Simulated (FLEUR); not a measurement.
**MnS (Rambergite): parallel and opposed starts**

Aim: find out whether MnS (Rambergite) carries moments, and which collinear order costs least.

Method: PBEsol with U = 4 eV on Mn d; all-electron FLAPW, Dirac cores, scalar-relativistic bands, in FLEUR MaX-R8.1.

The database entry behind the starting cell differs from later determinations by our own check (about 0.3 % short against later determinations), so it need not match the best structure at ambient conditions.

## (1) Set-up

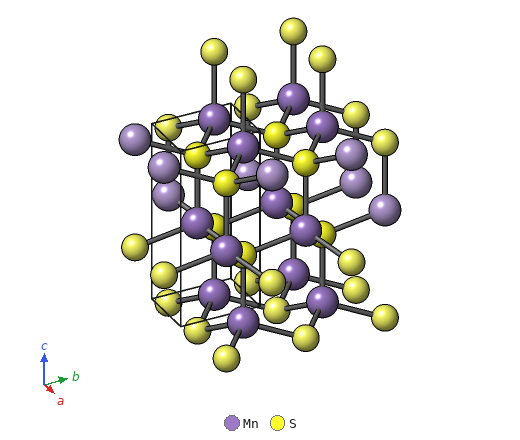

Start, viewed slightly off an axis; manganese light purple, sulfur yellow. 2×2×1 cells are drawn. Some periodic images of atoms are drawn too.

Structure file:

```xyz
4
Lattice="3.9760 0.0000 0.0000 -1.9880 3.4433 0.0000 0.0000 0.0000 6.4320" Properties=species:S:1:pos:R:3 pbc="T T T"
Mn    0.0000    2.2955    0.0000
Mn    1.9880    1.1478    3.2160
S     0.0000    2.2955    2.4763
S     1.9880    1.1478    5.6923
```

## (2) Order 1, typed as ferro ++

The parallel start is the test of whether parallel moments hold. A Hubbard U acts on the open shell, since semilocal functionals spread its electrons too much.

inpgen writes inp.xml from crystal.txt; cutoffs, mixing, functional, smearing and local orbitals are then set in the file. The k list default-1 (kpts.xml, not shown) is a Γ-centred 6×6×6 mesh; where the ranks do not divide the number of points, some are split in two of half the weight.

File inp.xml:

```
<?xml version="1.0" encoding="UTF-8" standalone="no"?>
<fleurInput fleurInputVersion="0.39">
   <comment>
      MnS
   </comment>
   <calculationSetup>
      <cutoffs Kmax="4.29" Gmax="12.9" GmaxXC="12.9" numbands="0"/>
      <scfLoop itmax="130" minDistance="0.0001" maxIterBroyd="15" imix="Anderson" alpha="0.05" precondParam="0.0" spinf="2.0" sdNocoIR="T"/>
      <coreElectrons ctail="T" frcor="F" kcrel="0" coretail_lmax="0"/>
      <xcFunctional name="PBEs" relativisticCorrections="F"/>
      <magnetism jspins="2"/>
      <soc l_soc="F" theta="0.0" phi="0.0" spav="F"/>
      <expertModes spex="0" secvar="F"/>
      <geometryOptimization l_f="F" forcealpha="1.0" forcemix="BFGS" epsdisp="0.00001" epsforce="0.00001"/>
      <ldaU l_linMix="F" mixParam="0.05" spinf="1.0"/>
   </calculationSetup>
   <cell>
      <bzIntegration valenceElectrons="42.0" mode="hist" fermiSmearingEnergy="0.00183747">
         <kPointListSelection listName="default-1"/>
         <xi:include xmlns:xi="http://www.w3.org/2001/XInclude" href="kpts.xml"> </xi:include>
      </bzIntegration>
      <xi:include xmlns:xi="http://www.w3.org/2001/XInclude" href="sym.xml"> </xi:include>
      <bulkLattice scale="1.0">
         <bravaisMatrix>
            <row-1>    7.5135510713529081     0.0000000000188973     0.0000000000000000</row-1>
            <row-2>   -3.7567755356859025     6.5069261004216132     0.0000000000000000</row-2>
            <row-3>    0.0000000000000000     0.0000000000000000    12.1547184334272007</row-3>
         </bravaisMatrix>
      </bulkLattice>
   </cell>
   <atomSpecies>
      <species name="Manganese 4.500" element="Mn" atomicNumber="25">
         <mtSphere radius="2.69" gridPoints="889" logIncrement="0.014"/>
         <atomicCutoffs lmax="10" lnonsphr="8"/>
         <electronConfig flipSpins="F">
            <coreConfig>(1s1/2) (2s1/2) (2p1/2) (2p3/2)</coreConfig>
            <valenceConfig>(3s1/2) (3p1/2) (3p3/2) (4s1/2) (3d3/2) (3d5/2)</valenceConfig>
            <stateOccupation state="(3d3/2)" spinUp="1.75" spinDown="0.25"/>
            <stateOccupation state="(3d5/2)" spinUp="3.0" spinDown="0.0"/>
         </electronConfig>
         <energyParameters s="4" p="4" d="3" f="4"/>
         <ldaU l="2" U="4.0" J="0.0" l_amf="F"/>
         <lo type="SCLO" l="0" n="3" eDeriv="0"/>
         <lo type="SCLO" l="1" n="3" eDeriv="0"/>
      </species>
      <species name="Sulfur (S)" element="S" atomicNumber="16">
         <mtSphere radius="1.75" gridPoints="579" logIncrement="0.02"/>
         <atomicCutoffs lmax="6" lnonsphr="4"/>
         <electronConfig flipSpins="F">
            <coreConfig>(1s1/2) (2s1/2) (2p1/2) (2p3/2)</coreConfig>
            <valenceConfig>(3s1/2) (3p1/2) (3p3/2)</valenceConfig>
            <stateOccupation state="(3p1/2)" spinUp="0.666667" spinDown="0.666667"/>
            <stateOccupation state="(3p3/2)" spinUp="1.333333" spinDown="1.333333"/>
         </electronConfig>
         <energyParameters s="3" p="3" d="3" f="4"/>
      </species>
   </atomSpecies>
   <atomGroups>
      <atomGroup species="Manganese 4.500">
         <relPos label="                   1">1.000/3.000 -1.000/3.000 .0000000000</relPos>
         <relPos label="                   2">-1.000/3.000 1.000/3.000 1.000/2.000</relPos>
         <force calculate="T" relaxXYZ="TTT"/>
      </atomGroup>
      <atomGroup species="Sulfur (S)">
         <relPos label="                   3">1.000/3.000 -1.000/3.000 .3850000000</relPos>
         <relPos label="                   4">-1.000/3.000 1.000/3.000 -.1150000000</relPos>
         <force calculate="T" relaxXYZ="TTT"/>
      </atomGroup>
   </atomGroups>
   <output dos="F" band="F" slice="F">
      <bandDOS minEnergy="-.5*Htr" maxEnergy="0.5*Htr" sigma="0.015" storeEVData="T"/>
      <plotting iplot="0" polar="F">
         <plot TwoD="T" vec1="  1.0  0.0  0.0" vec2="  0.0  1.0  0.0" vec3="  0.0  0.0  1.0" zero="  0.0  0.0  0.0" file="plot"/>
      </plotting>
      <moessbauerParams electricFieldGradient="F" isomerShift="F" coreHyperfine="F" valenceHyperfine="F"/>
   </output>
</fleurInput>
```

File crystal.txt:

```
MnS
&input film=F cartesian=F /
3.97599999997  0.00000000001  0.00000000000
-1.98799999999  3.44331700542  0.00000000000
0.00000000000  0.00000000000  6.43200000000
1.8897261246
1.0 1.0 1.0

4
25 0.33333333333  0.66666666667  0.00000000000 : 4.500
25 0.66666666667  0.33333333333  0.50000000000 : 4.500
16 0.33333333333  0.66666666667  0.38500000000
16 0.66666666667  0.33333333333  0.88500000000

&kpt div1=6 div2=6 div3=6 gamma=T /
```

On the command line:

```
OMP_NUM_THREADS=1 inpgen -f crystal.txt > inpgen.log  # inp.xml is then edited as shown
OMP_NUM_THREADS=1 mpirun -n 4 fleur_MPI > fleur.log
```

What it wrote:

```text
Welcome to FLEUR        (www.flapw.de)
      MaX-Release 8.1          (www.max-centre.eu)

 ========== k-point set info ==========
 Selected k-point list: default-1
 k-point list type: mesh
 6 x 6 x 6
 Number of k points: 28

 ------------Calculation Setup---------------------------
 Number of MPI-tasks      :            4
 Number of PE/node        :            4
 Number of OMP-threads    :            1
 k-points in parallel     :            4
 pe's per k-point         :            1
 No of k-point loops      :            7
 Eigenvalue solver        :       lapack
 Number of basis functions:          832
 Approximate size of matrices (H+S) per k-point:         0.021 GB
 --------------------------------------------------------
 no density matrix found ... skipping LDA+U
 Reset of history
 Iteration:     1   Distance:       8.73547893 me/bohr^3
 Iteration:     2   Distance:       8.34143427 me/bohr^3
 Iteration:     3   Distance:       7.68596620 me/bohr^3
 Iteration:     4   Distance:       3.98243553 me/bohr^3
 Iteration:     5   Distance:       1.88912169 me/bohr^3
 Iteration:     6   Distance:       1.55297313 me/bohr^3
 Iteration:     7   Distance:       0.33620586 me/bohr^3
 Iteration:     8   Distance:       0.30224325 me/bohr^3
 Iteration:     9   Distance:       0.05109993 me/bohr^3
 Iteration:    10   Distance:       0.04245235 me/bohr^3
 Iteration:    11   Distance:       0.00856694 me/bohr^3
 Iteration:    12   Distance:       0.00788683 me/bohr^3
 Iteration:    13   Distance:       0.00367028 me/bohr^3
 Iteration:    14   Distance:       0.00088000 me/bohr^3
 Iteration:    15   Distance:       0.00058148 me/bohr^3
 Iteration:    16   Distance:       0.00012664 me/bohr^3
 Iteration:    17   Distance:       0.00011595 me/bohr^3
 Iteration:    18   Distance:       0.00004696 me/bohr^3

 ********************************************************************
 Run finished successfully
 Stop message:
   all done
 ********************************************************************

--- out.xml (last complete iteration) ---
<iteration numberForCurrentRun="   18" overallNumber="   18">
         [... left out ...]
         <bandgap value="1.3411750674" units="eV"/>
         <sumValenceSingleParticleEnergies value="-30.5388239081" units="Htr"/>
         <FermiEnergy value="0.1723502993" units="Htr"/>
         <valenceDensity>
            <mtCharges spin="1">
               <mtCharge atomType="1" total="9.4660845" s="1.2571274" p="3.3053072" d="4.8608594" f="0.0306034"/>
               <mtCharge atomType="2" total="1.5427322" s="0.5470722" p="0.9803705" d="0.0140301" f="0.0010536"/>
            </mtCharges>
            <mtCharges spin="2">
               <mtCharge atomType="1" total="4.7425003" s="1.1891023" p="3.2141057" d="0.2976883" f="0.0294244"/>
               <mtCharge atomType="2" total="1.5068446" s="0.5420327" p="0.9624974" d="0.0021861" f="0.0000867"/>
            </mtCharges>
            <spinDependentCharge spin="1" total="26.0000000" interstitial="3.9823665" mtSpheres="22.0176335"/>
            <spinDependentCharge spin="2" total="16.0000000" interstitial="3.5013103" mtSpheres="12.4986897"/>
            <totalCharge value="42.0000000000"/>
         </valenceDensity>
         [... left out ...]
         <allElectronCharges>
            <spinDependentCharge spin="1" total="46.0000000" interstitial="3.9837190" mtSpheres="42.0162810"/>
            <spinDependentCharge spin="2" total="36.0000000" interstitial="3.5026607" mtSpheres="32.4973393"/>
            <totalCharge value="81.9999999846"/>
         </allElectronCharges>
         <magneticMomentsInMTSpheres units="muBohr">
            <globalMagMoment atomType="1" vec="0.00000   0.00000   4.72358"/>
            <localMagMoment atomType="1" vec="0.00000   0.00000   4.72358"/>
            <globalMagMoment atomType="2" vec="0.00000   0.00000   0.03589"/>
            <localMagMoment atomType="2" vec="0.00000   0.00000   0.03589"/>
         </magneticMomentsInMTSpheres>
         <moessbauerParams unitsHFF="kG" unitsIS="e/bohr^3" unitsEFG="Htr/bohr^2">
         </moessbauerParams>
         <totalEnergy value="    -3112.2142765530" units="Htr">
            <sumOfEigenvalues value="    -1797.5888801469">
               <coreElectrons value="-1767.0500562388"/>
               <valenceElectrons value="-30.5388239081"/>
            </sumOfEigenvalues>
            <densityCoulombPotentialIntegral value="-4742.1722673545"/>
            <densityEffectivePotentialIntegral value="-4941.7046862840"/>
            <chargeDenXCDenIntegral value="-152.5291538697"/>
            <FockExchangeEnergyValence value="0.0000000000"/>
            <FockExchangeEnergyCore value="0.0000000000"/>
            <atomTypeDependentContributions atomType="1">
               <electronNucleiInteractionDifferentMTs value="2763.8797358988"/>
               <MadelungTerm value="-12.0570363664"/>
            </atomTypeDependentContributions>
            <atomTypeDependentContributions atomType="2">
               <electronNucleiInteractionDifferentMTs value="932.1397405851"/>
               <MadelungTerm value="-25.3361997882"/>
            </atomTypeDependentContributions>
            <dftUCorrection value="-0.6979174953"/>
            <tkbTimesEntropy value="0.0000000000"/>
            <freeEnergy value="-3112.2142765530"/>
            <extrapolationTo0K value="-3112.2142765530"/>
         </totalEnergy>
         <ldaUDensityMatrix>
            <densityMatrixFor spin="1" atomType="1" uIndex="1" l="2" U="4.00000000" J="0.00000000">
               (+0.97367,+0.00000) (+0.00000,+0.00000) (+0.00000,+0.00000) (+0.00000,-0.00587) (+0.00000,+0.00000)
               (+0.00000,+0.00000) (+0.96770,+0.00000) (+0.00000,+0.00000) (+0.00000,+0.00000) (+0.00000,+0.00587)
               (+0.00000,+0.00000) (+0.00000,+0.00000) (+0.97811,+0.00000) (+0.00000,+0.00000) (+0.00000,+0.00000)
               (+0.00000,+0.00587) (+0.00000,+0.00000) (+0.00000,+0.00000) (+0.96770,+0.00000) (+0.00000,+0.00000)
               (+0.00000,+0.00000) (+0.00000,-0.00587) (+0.00000,+0.00000) (+0.00000,+0.00000) (+0.97367,+0.00000)
            </densityMatrixFor>
            <densityMatrixFor spin="2" atomType="1" uIndex="1" l="2" U="4.00000000" J="0.00000000">
               (+0.06787,+0.00000) (+0.00000,+0.00000) (+0.00000,+0.00000) (+0.00020,-0.02687) (+0.00000,+0.00000)
               (+0.00000,+0.00000) (+0.03999,+0.00000) (+0.00000,+0.00000) (+0.00000,+0.00000) (+0.00020,+0.02687)
               (+0.00000,+0.00000) (+0.00000,+0.00000) (+0.08196,+0.00000) (+0.00000,+0.00000) (+0.00000,+0.00000)
               (+0.00020,+0.02687) (+0.00000,+0.00000) (+0.00000,+0.00000) (+0.03999,+0.00000) (+0.00000,+0.00000)
               (+0.00000,+0.00000) (+0.00020,-0.02687) (+0.00000,+0.00000) (+0.00000,+0.00000) (+0.06787,+0.00000)
            </densityMatrixFor>
         </ldaUDensityMatrix>
         <ldaUDensityMatrixConvergence>
            <distance spin="1" distance="0.000000"/>
            <distance spin="2" distance="0.000001"/>
         </ldaUDensityMatrixConvergence>
         <densityConvergence units="me/bohr^3">
            <chargeDensity spin="1" distance="0.0000359248"/>
            <chargeDensity spin="2" distance="0.0000299159"/>
            <overallChargeDensity distance="0.0000465346"/>
            <spinDensity distance="0.0000469642"/>
         </densityConvergence>
      </iteration>
```

The job ended after 2.3 min (4 MPI ranks of Arm Neoverse V2, shared host; peak memory 0.41 GiB).

Spin moment in the muffin-tin sphere by atom:

```tsv
atom	spin moment in the muffin-tin sphere (μB)
Mn1	4.72
Mn2	4.72
S3	0.04
S4	0.04
```

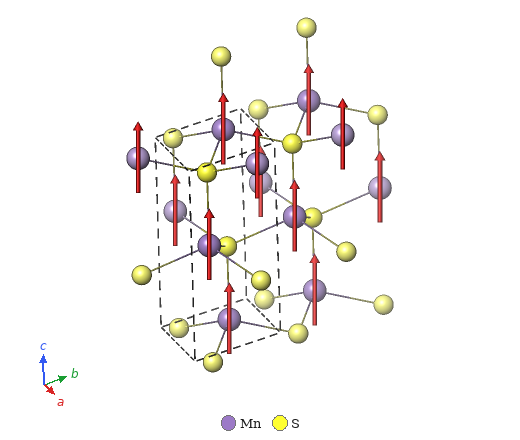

Spin moment in the muffin-tin sphere as arrows, the longest 4.72 μB. Up and down stand for the sign. Arrows give size and sign along the axis of quantisation, drawn up and down the page. 1×2×1 cells are drawn. Some periodic images of atoms are drawn too.

Read from the output:

| Item | Value |
| --- | --- |
| free energy | -84687.6648 eV |
| program's band gap on this mesh (in a metal only a level spacing) | 1.341 eV |
| magnetization | 10 μB |
| final state | ferromagnetic |

After 18 cycles the largest moment stands at 4.72 μB.

(Continued in part 2 of 2.)

[Logs and program files are shortened in this print: banners, set-up blocks, solver, clock and traceback lines can be left out without a mark of their own.]

[Logs are printed without paths, hosts, clocks, repeated set-up lines and the standing remarks that a program may print on its own settings, such as how far it seeks lower states.]

[Hosts, paths, dates, database ids (printed as entryN), source tags and the programs' standing remarks are cut or masked in the printed files.]

[Where a cell is said to come from a database of computed structures, the database is the Materials Project.]
